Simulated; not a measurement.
# Bi_Se in Li2Se (Fm-3m), charge −1

Aim: the structure, spin and electronic states of Bi_Se in Li2Se (Fm-3m) with charge −1. The model is a cell of 48 host atoms with 1 Se taken out and 1 Bi put in.

Main program and level: unnamed code; plane-wave PAW DFT, PBE; relaxation of all atoms of a supercell at fixed charge in a uniform background; PAW set soft_1.

## 1. Starting point

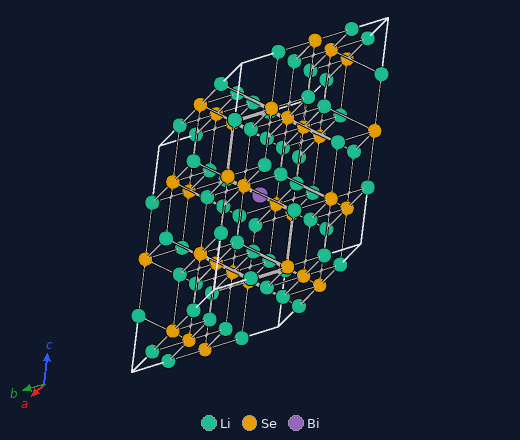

Start, viewed from a free direction; lithium teal, selenium orange, bismuth purple. Some periodic images of atoms are drawn too.

The cell holds 48 atoms: 32 Li, 15 Se and 1 Bi. Its edges and angles: a = 10.404 Å, b = 10.404 Å, c = 10.404 Å, α = 109.5°, β = 109.5°, γ = 109.5°. It derives from Li2Se (space group Fm-3m). Nearest the centre at fractional (0.500, 0.250, 0.250): Bi42 at 0.00 Å, Li25 at 2.60 Å, Li22 at 2.60 Å, Li26 at 2.60 Å, Li11 at 2.60 Å, Li10 at 2.60 Å, Li5 at 2.60 Å, Li31 at 2.60 Å. The cell carries charge −1.

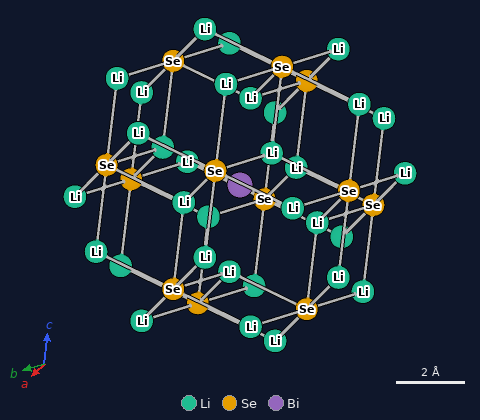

The atoms within 5 Å of the centre.

Screening for the image-charge correction: ε∞ = 4.40, ε0 = 8.24, computed on the host (DFPT, PBEsol).

The cell's shortest repeat is 10.4 Å.

## 2. Relaxation, PBE

Random displacements of about 0.05 Å break the site symmetry at the start, so that the relaxation can reach a distorted minimum if there is one. Forces are taken at the zone centre alone. The cell holds 1 electron more than the neutral one, with a uniform background that keeps it neutral on the whole.

File qm1.relax/input.yaml:

```yaml
crystal:
  lattice:
    - [-6.00652485, 6.00652485, 6.00652485]
    - [6.00652485, -6.00652485, 6.00652485]
    - [6.00652485, 6.00652485, -6.00652485]
  atoms:
    - { symbol: Li, position: [0.0, 0.0, 0.25] }
    - { symbol: Li, position: [0.0, 0.25, 0.0] }
    - { symbol: Li, position: [0.0, 0.5, 0.75] }
    - { symbol: Li, position: [0.0, 0.75, 0.5] }
    - { symbol: Li, position: [0.25, 0.0, 0.0] }
    - { symbol: Li, position: [0.25, 0.25, 0.75] }
    - { symbol: Li, position: [0.25, 0.5, 0.5] }
    - { symbol: Li, position: [0.25, 0.75, 0.25] }
    - { symbol: Li, position: [0.5, 0.0, 0.75] }
    - { symbol: Li, position: [0.5, 0.25, 0.5] }
    - { symbol: Li, position: [0.5, 0.5, 0.25] }
    - { symbol: Li, position: [0.5, 0.75, 0.0] }
    - { symbol: Li, position: [0.75, 0.0, 0.5] }
    - { symbol: Li, position: [0.75, 0.25, 0.25] }
    - { symbol: Li, position: [0.75, 0.5, 0.0] }
    - { symbol: Li, position: [0.75, 0.75, 0.75] }
    - { symbol: Li, position: [0.0, 0.0, 0.75] }
    - { symbol: Li, position: [0.0, 0.25, 0.5] }
    - { symbol: Li, position: [0.0, 0.5, 0.25] }
    - { symbol: Li, position: [0.0, 0.75, 0.0] }
    - { symbol: Li, position: [0.25, 0.0, 0.5] }
    - { symbol: Li, position: [0.25, 0.25, 0.25] }
    - { symbol: Li, position: [0.25, 0.5, 0.0] }
    - { symbol: Li, position: [0.25, 0.75, 0.75] }
    - { symbol: Li, position: [0.5, 0.0, 0.25] }
    - { symbol: Li, position: [0.5, 0.25, 0.0] }
    - { symbol: Li, position: [0.5, 0.5, 0.75] }
    - { symbol: Li, position: [0.5, 0.75, 0.5] }
    - { symbol: Li, position: [0.75, 0.0, 0.0] }
    - { symbol: Li, position: [0.75, 0.25, 0.75] }
    - { symbol: Li, position: [0.75, 0.5, 0.5] }
    - { symbol: Li, position: [0.75, 0.75, 0.25] }
    - { symbol: Se, position: [0.0, 0.0, 0.0] }
    - { symbol: Se, position: [0.0, 0.25, 0.75] }
    - { symbol: Se, position: [0.0, 0.5, 0.5] }
    - { symbol: Se, position: [0.0, 0.75, 0.25] }
    - { symbol: Se, position: [0.25, 0.0, 0.75] }
    - { symbol: Se, position: [0.25, 0.25, 0.5] }
    - { symbol: Se, position: [0.25, 0.5, 0.25] }
    - { symbol: Se, position: [0.25, 0.75, 0.0] }
    - { symbol: Se, position: [0.5, 0.0, 0.5] }
    - { symbol: Se, position: [0.5, 0.25, 0.25] }
    - { symbol: Se, position: [0.5, 0.5, 0.0] }
    - { symbol: Se, position: [0.5, 0.75, 0.75] }
    - { symbol: Se, position: [0.75, 0.0, 0.25] }
    - { symbol: Se, position: [0.75, 0.25, 0.0] }
    - { symbol: Se, position: [0.75, 0.5, 0.75] }
    - { symbol: Se, position: [0.75, 0.75, 0.5] }
  supercell: [1, 1, 1]
  defects: [{ substitution: { at: 41, symbol: Bi } }]
total_charge: -1
basis:
  ecutwfc: 420
  xc_grid: 2
hamiltonian:
  xc: pbe
  pseudopotentials: { kind: paw, paw: { folder: soft_1 } }
kpoints:
  mp_grid: { grid: [1, 1, 1] }
scf:
  occupations: { method: fixed }
  max_iter: 80
output:
  forces: true
  charged_corrections:
    epsilon: 4.4
    static_epsilon: 8.24
    defect_position: [0.5, 0.25, 0.25]
relax:
  f_tol: 0.02
  max_steps: 60
  random_displacement: { amplitude: 0.05, seed: 6280 }
checkpoint:
  write: "../qm1.relax.run"
  compress: false
  write_wavefunctions: true
  write_every: 100000
```

Started as:

```console
> dft run input.yaml --threads 8 --pin off --max-ram 17899MiB --backend cpu --events-out ev --progress --plain --runs-dir out
```

Numbers of over 12 decimals in the logs are rounded to 6 here.

The log of the run:

```text
[... repeated set-up lines and file paths are left out, and long positions are rounded to six places ...]
Engine: dft, x86_64-unknown-linux-gnu
Pseudopotentials: kind: paw
Pseudopotential: Li, paw, valence charge 3, recommended cutoff 420 eV (normal), soft_1/Li.paw
Pseudopotential: Se, paw, valence charge 16, recommended cutoff 420 eV (normal), soft_1/Se.paw
Pseudopotential: Bi, paw, valence charge 15, recommended cutoff 420 eV (normal), soft_1/Bi.paw
Functional definition: PBE
  parameter kappa = 0.804
  parameter beta = 0.066725
  exchange = pbe_x(kappa = kappa, mu = beta*pi^2/3)
  correlation = pbe_c(beta = beta)
Crystal: 48 atoms, lattice volume = 866.822 Å³
Basis set: ecut = 420 eV, 16949 PW (Γ), exchange–correlation on 144×144×144 points (8 copies of the dense FFT grid, shifted against one another)
Bands: 224, of which v1, the nominal top of the filled ones, is band 176 counted from 1 (175 counted from 0)
Symmetry: 1 space group operations
k-points: 1
Non-local potential: Li, projectors of the file, l = 0: 3, l = 1: 2, l = 2: 1
Non-local potential: Se, projectors of the file, l = 0: 2, l = 1: 2, l = 2: 3, l = 3: 1
Non-local potential: Bi, projectors of the file, l = 0: 2, l = 1: 2, l = 2: 2, l = 3: 1
PAW form: soft (Blöchl's): semilocal exchange-correlation on the pseudo side does not see the compensation charge
PAW one-centre angular grid: Li, 110 points (default); XC on 96 Gauss nodes
PAW one-centre angular grid: Se, 590 points (default); XC on 64 Gauss nodes
PAW one-centre angular grid: Bi, 590 points (default); XC on 64 Gauss nodes
Initial density: superposition of atomic densities (chi_scale 0.1, normalization cell, long waves kept (reshape's long-wave potential 0.14 eV rms))
Initial wavefunctions: pseudopotential atomic-orbital guess
Functional: x = pbe(κ = 0.804, μ = 0.219515), c = pbe(β = 0.066725)
SCF iter   1: F=—  HF=-101040.265065 eV  |F-HF|=—  |Δ(HF+E_count)|=         —  Δρ=3.33e-2  dr2=1.34e1  ethr=3.10e-3  ⟨swp⟩=5.0  Hψ=631  notcnv=0  defer=44
preconditioner: auto → Resta (q_TF=auto, 2.348 Å⁻¹)  ε∞=3.0  [insulator: Δε(μ)=2.342 eV  Ē_g=10.076 eV  n_scr=200 (ndim 8)  ℏωp=14.3 eV  f_vac=0.000  ε∞_Penn≈3.0]
SCF iter   2: F=—  HF=-101037.191635 eV  |F-HF|=—  |Δ(HF+E_count)|=    3.07e0  Δρ=1.73e-2  dr2=3.24e0  ethr=3.10e-3  ⟨swp⟩=3.0  Hψ=271  notcnv=0  defer=45
SCF iter   3: F=—  HF=-101036.670760 eV  |F-HF|=—  |Δ(HF+E_count)|=   5.21e-1  Δρ=4.13e-3  dr2=2.57e-1  ethr=9.20e-4  ⟨swp⟩=3.0  Hψ=235  notcnv=0  defer=45
SCF iter   4: F=—  HF=-101036.701592 eV  |F-HF|=—  |Δ(HF+E_count)|=   3.08e-2  Δρ=1.39e-3  dr2=3.09e-2  ethr=7.31e-5  ⟨swp⟩=2.0  Hψ=414  notcnv=0  defer=46
SCF iter   5: F=—  HF=-101036.706442 eV  |F-HF|=—  |Δ(HF+E_count)|=   4.85e-3  Δρ=5.82e-4  dr2=3.74e-3  ethr=8.77e-6  ⟨swp⟩=2.0  Hψ=358  notcnv=0  defer=46
SCF iter   6: F=—  HF=-101036.712113 eV  |F-HF|=—  |Δ(HF+E_count)|=   5.67e-3  Δρ=1.40e-4  dr2=2.90e-4  ethr=1.06e-6  ⟨swp⟩=2.0  Hψ=246  notcnv=0  defer=46
SCF iter   7: F=—  HF=-101036.712778 eV  |F-HF|=—  |Δ(HF+E_count)|=   6.65e-4  Δρ=3.71e-5  dr2=1.57e-5  ethr=8.25e-8  ⟨swp⟩=2.0  Hψ=246  notcnv=0  defer=46
SCF iter   8: F=-101036.712826 eV  HF=-101036.712826 eV  |F-HF|=6.25e-8  |Δ(HF+E_count)|=   4.73e-5  Δρ=7.29e-6  dr2=6.44e-7  ethr=2.84e-9  ⟨swp⟩=4.0  Hψ=707  notcnv=0
SCF 1 converged in 8 iterations: F = -101036.712826 eV  dr2 = 6.44e-7
  greatest PAW one-centre occupation: 1.000 electrons in one spin orbital (limit 2), on the Se atom at site 37 (counted from 0), in its partial waves of l = 2
relax step   1: F+E_penalty+E_count = -101036.71282575 eV  Δ(F+E_penalty+E_count) = +0.000e0 eV  max|allowed force component| = 4.380e-1 eV/Å  Δτ_max = 0.0000 Å  (8 SCF iters, dr2 threshold 1.00e-5 eV, accepted)
[... the SCF cycles and remarks between the steps are left out from here to the last step ...]
relax step   2: F+E_penalty+E_count = -101036.90647226 eV  Δ(F+E_penalty+E_count) = -1.936e-1 eV  max|allowed force component| = 2.887e-1 eV/Å  Δτ_max = 0.1936 Å  (6 SCF iters, dr2 threshold 1.20e-5 eV, accepted)
relax step   3: F+E_penalty+E_count = -101037.07643608 eV  Δ(F+E_penalty+E_count) = -1.700e-1 eV  max|allowed force component| = 1.912e-2 eV/Å  Δτ_max = 0.0929 Å  (6 SCF iters, dr2 threshold 5.21e-6 eV, accepted)
iter 1 solved again at ethr=1.18e-10 eV; its pass at ethr=3.10e-3 eV (dr2=4.16e-7 eV) is discarded
SCF iter   1: F=—  HF=-101037.076472 eV  |F-HF|=—  |Δ(HF+E_count)|=         —  Δρ=6.07e-6  dr2=4.15e-7  ethr=1.18e-10  ⟨swp⟩=1.0  Hψ=536  notcnv=0  defer=44
SCF iter   2: F=—  HF=-101037.076436 eV  |F-HF|=—  |Δ(HF+E_count)|=   3.59e-5  Δρ=3.67e-6  dr2=1.57e-7  ethr=1.18e-10  ⟨swp⟩=2.0  Hψ=354  notcnv=0  defer=44
SCF iter   3: F=-101037.076436 eV  HF=-101037.076436 eV  |F-HF|=3.48e-8  |Δ(HF+E_count)|=   1.77e-7  Δρ=1.49e-6  dr2=3.30e-8  ethr=2.84e-11  ⟨swp⟩=4.0  Hψ=583  notcnv=0
SCF 4 converged in 3 iterations: F = -101037.076436 eV  dr2 = 3.30e-8
relax step   4: F+E_penalty+E_count = -101037.07643625 eV  Δ(F+E_penalty+E_count) = -1.658e-7 eV  max|allowed force component| = 1.912e-2 eV/Å  Δτ_max = 0.0000 Å  (3 SCF iters, accepted)
NSCF: frozen V_eff on 1 k-points
the band table was solved once a step of the walk had ended and its energy, with any forces and stress, was formed, with the checks that follow a solve (962 applications of the Hamiltonian). They found nothing against the state; [...]
SCF converged after 3 iterations
Free energy (F): -101037.076436 eV
Harris-Foulkes:  -101037.076436 eV  (|F-HF|=3.48e-8)
Internal energy: -101037.076436 eV  (E = F + TS)
E sigma→0 (E₀):  -101037.076436 eV
Fermi energy:    4.612446 eV
--- Per-component energies (eV) ---
  E_band       = -9176.130826
  E_kinetic    = 2489.410501
  E_local      = -50744.295409  (includes V_loc(G=0)·N_el)
  E_nonlocal   = -5540.205987
  E_hartree    = 25100.978294
  E_xc         = -1744.804137
  E_vxc        = -1897.045396  (∫ρ·V_xc dr)
  E_paw        = -43391.154717  (= ΣΔE_a)
  E_vpaw       = -3685.954717  (= ΣTr[D̂ρ^β])
  E_aug_tail   = 0.003538  (compensation charges beyond the density's cutoff)
  E_ewald      = -27207.008519
  E_smearing   = -0.000000  (= −TS)
  E_closure    = 0.000000  (closes the sum)
  E_deformation_potential = -12.204775  (in the stress; not in F)
  Σ components = -101037.076436   (vs F -101037.076436, Δ=0.00e0)
--- Forces (eV/Å), atoms counted from 1 ---
  atom   1  Li     0.00105896    -0.00885569    -0.00219801
  atom   2  Li     0.00517388    -0.00532858    -0.00676171
  [... 2 atoms left out ...]
  atom   5  Li     0.00428237    -0.00137395     0.00217187
  [... 4 atoms left out ...]
  atom  10  Li    -0.00055478    -0.00452538     0.00000566
  atom  11  Li    -0.00022961    -0.00163838     0.00012733
  [... 2 atoms left out ...]
  atom  14  Li     0.00276928    -0.00038157     0.00254799
  [... 7 atoms left out ...]
  atom  22  Li    -0.00491739     0.00296376    -0.00186050
  [... 2 atoms left out ...]
  atom  25  Li     0.00339527    -0.00195957     0.00145846
  atom  26  Li     0.00196352    -0.00120314    -0.00012798
  [... 4 atoms left out ...]
  atom  31  Li    -0.00082135     0.00270313    -0.00267870
  [... 10 atoms left out ...]
  atom  42  Bi     0.00244287     0.00054662     0.00165963
  atom  43  Se     0.00478926     0.00974512    -0.01106313
  [... 5 atoms left out ...]
  max |Σ_I F_I| component: 8.99e-6 eV/Å
--- Charged-cell corrections in eV (Makov–Payne, q = -1.000 e, ε = 8.240) ---
  F (periodic)     = -101037.076436  (uncorrected; the corrections below are reported, never added to it)
  E_corr1          = +0.264698  (monopole, q²α_M/2εL)
  F Makov-Payne    = -101036.811738  (F + E_corr1; no measured alignment; for a localised charge, not one spread in a band: unchecked)
  no potential alignment in this run, which stands beside a crystal: run the host's input off dft write-host-input, and read the two finished runs by dft place-levels (neither reads a slab, a wire or a sheet, whose cell leaves a vacuum)
--- Band table (eV) ---
  k-point 0: bands = ["-42.3187", "-42.3185", "-42.3166", "-42.3165", [... 216 left out ...] "10.9444", "10.9458", "10.9474", "10.9735"]
--- Relaxed structure (4 steps of the walk, 4 accepted, 0 SCFs on fresh bases) ---
  F+E_penalty+E_count = -101037.07643625 eV   max|allowed force component| = 1.912e-2 eV/Å
  atoms:
    - { symbol: Li, position: [0.001412, 0.000170, 0.250723] }
    - { symbol: Li, position: [0.001230, 0.250852, -0.000270] }
    [... 2 atoms left out ...]
    - { symbol: Li, position: [0.243523, -0.006204, -0.006479] }
    [... 4 atoms left out ...]
    - { symbol: Li, position: [0.500563, 0.250645, 0.507135] }
    - { symbol: Li, position: [0.500344, 0.507478, 0.250454] }
    [... 2 atoms left out ...]
    - { symbol: Li, position: [0.756678, 0.250351, 0.250110] }
    [... 7 atoms left out ...]
    - { symbol: Li, position: [0.243689, 0.251182, 0.250634] }
    [... 2 atoms left out ...]
    - { symbol: Li, position: [0.500266, -0.006207, 0.250150] }
    - { symbol: Li, position: [0.500576, 0.250926, -0.006184] }
    [... 4 atoms left out ...]
    - { symbol: Li, position: [0.756764, 0.507461, 0.506778] }
    [... 10 atoms left out ...]
    - { symbol: Bi, position: [0.500045, 0.250514, 0.250178] }
    - { symbol: Se, position: [0.500440, 0.504798, -0.003424] }
    [... 5 atoms left out ...]
```

Elapsed: 7.7 s, on 8 threads of Intel Xeon at 2.60GHz (Ice Lake), shared host; peak memory 1.1 GiB.

The steps of the relaxation:

| step | energy less that of the first step (eV) | largest force component (eV/Å) |
| --- | --- | --- |
| 1 | 0.0000 | 0.4380 |
| 2 | -0.1936 | 0.2887 |
| 3 | -0.3636 | 0.0191 |
| 4 | -0.3636 | 0.0191 |

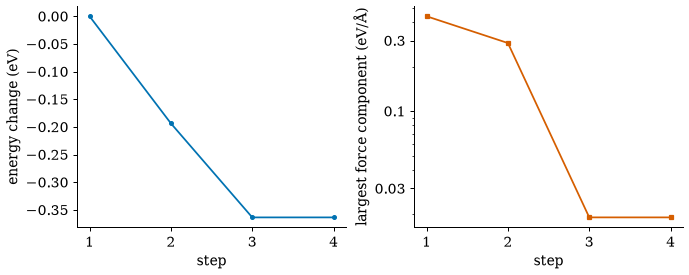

Energy and largest force along the relaxation.

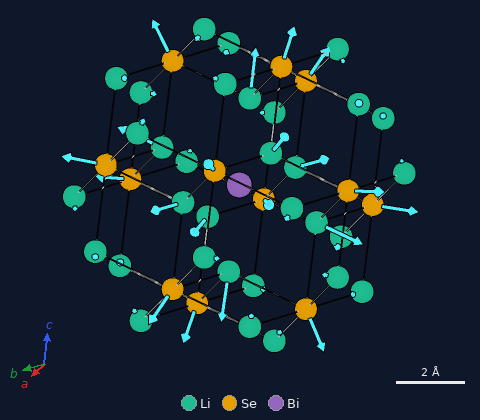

Displacements in the relaxation from the typed sites near the centre, exaggerated, the mean shift taken out; the longest in the cell stands for 0.07 Å.

The atoms that moved most (Å, from the sites as typed, ahead of the random displacement, the mean shift of all atoms taken out):

```csv
atom,dx,dy,dz,length
Li22,0.044,-0.041,-0.039,0.072
Li25,-0.043,0.040,-0.041,0.072
Li5,-0.042,-0.040,-0.042,0.071
Li10,0.039,0.043,-0.040,0.070
Li11,0.041,-0.040,0.040,0.070
Li26,-0.040,-0.039,0.042,0.069
Li14,-0.042,0.039,0.037,0.068
Li31,0.040,0.037,0.040,0.068
```

The largest force component ends at 0.0191 eV/Å, within the tolerance of 0.02 eV/Å. The energy fell by 0.36 eV, counted from the randomly displaced start.

Neighbours of Bi42 at the end:

| atom | distance (Å) |
| --- | --- |
| Li5 | 2.670 |
| Li26 | 2.670 |
| Li14 | 2.671 |
| Li22 | 2.671 |
| Li10 | 2.671 |
| Li31 | 2.671 |
| Li11 | 2.671 |
| Li25 | 2.671 |

## 3. A series in cutoff

File qm1.e250/input.yaml:

```yaml
crystal:
  checkpoint: "../qm1.relax.run"
  host: checkpoint
total_charge: -1
basis:
  ecutwfc: 250
  xc_grid: 2
hamiltonian:
  xc: pbe
  pseudopotentials: { kind: paw, paw: { folder: soft_1 } }
kpoints:
  mp_grid: { grid: [1, 1, 1], shift: [0.25, 0.25, 0.25] }
scf:
  occupations: { method: fixed }
  max_iter: 80
output:
  forces: true
  charged_corrections:
    epsilon: 4.4
    static_epsilon: 8.24
    defect_position: [0.5, 0.25, 0.25]
  eigenvalues: true
checkpoint:
  write: "../qm1.e250.run"
  compress: false
  write_wavefunctions: false
  write_every: 100000
```

Single points on the same structure, on Intel Xeon at 2.60GHz (Ice Lake), shared host:

| setting | threads | energy less the last (eV) | largest force (eV/Å) | SCF cycles | time | peak memory (GiB) |
| --- | --- | --- | --- | --- | --- | --- |
| ecutwfc 250 | 8 | 8.5910 | 0.038 | 9 | 3.2 s | 0.91 |
| ecutwfc 300 | 8 | 0.6315 | 0.026 | 10 | 3.7 s | 1.1 |
| ecutwfc 350 | 8 | 0.0349 | 0.028 | 10 | 4.3 s | 1.2 |
| ecutwfc 420 | 8 | 0.0101 | 0.028 | 10 | 5.4 s | 1.5 |
| ecutwfc 500 | 8 | 0.0043 | 0.028 | 10 | 6.6 s | 1.8 |
| ecutwfc 600 | 8 | 0.0016 | 0.028 | 9 | 8.3 s | 2.3 |
| ecutwfc 750 | 8 | 0.0000 | 0.028 | 10 | 11 s | 2.9 |

## 4. What came out

```
charge                                                                 : −1
total moment                                                           : none, the run has no spin polarisation
energy gained in the first finished relaxation of this state as set up : 0.36 eV, from the randomly displaced start
largest displacement from the ideal sites                              : 0.07 Å
neighbours of Bi42                                                     : Li 2.67, Li 2.67, Li 2.67, Li 2.67, Li 2.67, Li 2.67, Li 2.67, Li 2.67 Å
move of Bi42 off its site                                              : 0.00 Å
```

At charge −1 the cell relaxes by 0.36 eV from its start (a figure that depends in part on that start) in its first finished relaxation; after the last one (PBE) atoms stand up to 0.07 Å from the ideal sites. The energy fell by 0.364 eV from the randomly displaced start; against the sites as typed, Li22 ends farthest off, by 0.07 Å, once the mean shift is taken out. The character of the states at the filling edge was not obtained, because no run with that analysis finished for this charge. What this leaves open: sampling at the zone centre alone can move energies of charged and open-shell states by tenths of an eV or more in cells of this size; PBE makes the gap too small and tends to spread out bound carriers; spin–orbit coupling, which can matter with heavy atoms, is left out.

[Logs are printed without paths, hosts, clocks, repeated set-up lines and the standing remarks that a program may print on its own settings, such as how far it seeks lower states.]

[Hosts, paths, dates, database ids (printed as entryN), source tags and the programs' standing remarks are cut or masked in the printed files.]

[A defect's name tells the site on which it was built; relaxed atoms can leave that site.]

[For some hosts the program warned that the k-mesh of the response run may be too coarse for force constants and the static dielectric constant; such warnings are not shown here.]
